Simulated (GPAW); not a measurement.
# The band structure of GeSe

Four layers of GeSe, with a = 3.820 Å and b = 4.380 Å in the plane. These bands were taken from an LDA calculation by GPAW (a plane-wave cutoff of 420 eV and 8 × 6 × 1 k-points). Dots are the computed points. Zero is the top of the valence band.

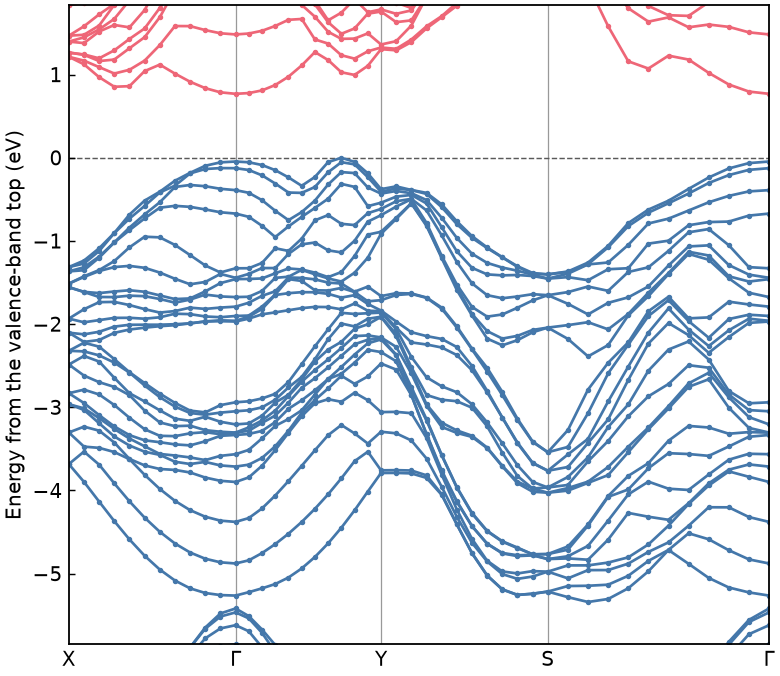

## Questions

1. Where on the path is the highest filled state?
2. Where is the bottom of the conduction band?
3. Is the gap on this path direct, and how large is it?

## Answers

1. Between Y and Γ (about 27 % of the way from Y).
2. At Γ.
3. Indirect, 0.77 eV; the smallest vertical gap is 0.81 eV.

LDA as a rule gives too small a gap, so the measured one is probably larger. Spin–orbit coupling isn't included.

The run (GPAW, SCF and bands, LDA, GeSe, 16 atoms, k-mesh 8×6×1, cutoff 420 eV) took 19 min on 8 MPI ranks of Arm Neoverse N1, shared host.
